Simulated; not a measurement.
# TlCo₂Se₂: which moments are parallel?

TlCo₂Se₂ in the tetragonal space group I4/mmm. Collinear spins, PBEsol+U. Red arrows stand for moments up, blue ones for moments down; the arrows' direction in space is only a way to draw them. Other atoms are drawn small. Thin lines mark a cell that repeats in the calculation.

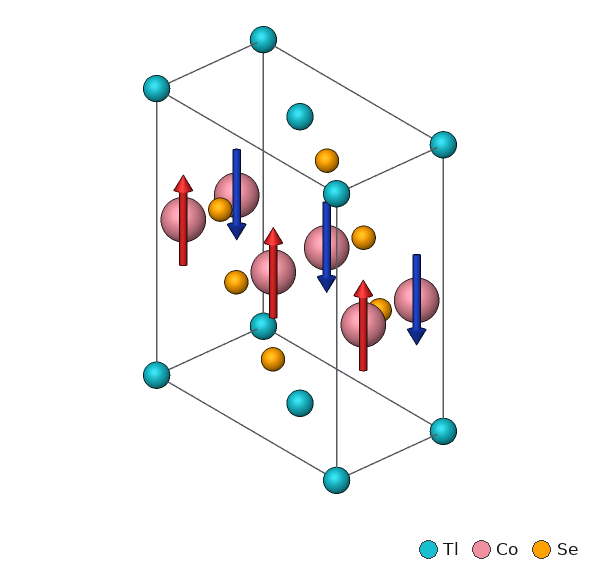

The Co atoms carry 1.82 μB each, as the program attributes them to the atoms. Counted once each, as many moments point up as down, so the order is antiferromagnetic; the picture shows some atoms more than once. Seen from any one Co atom, of the 4 Co at 2.71 Å, 2 are parallel and 2 antiparallel; all four Co at 3.83 Å are antiparallel; all four Co at 5.42 Å are parallel. Whether this order is the lowest in energy takes runs of other orders to tell.

The run (SCF, PBEsol+U, spin-polarised, TlCo2Se2, 10 atoms, k-mesh 10×10×5, cutoff 420 eV) took 71 s on 4 threads of Arm Neoverse V2, shared host.
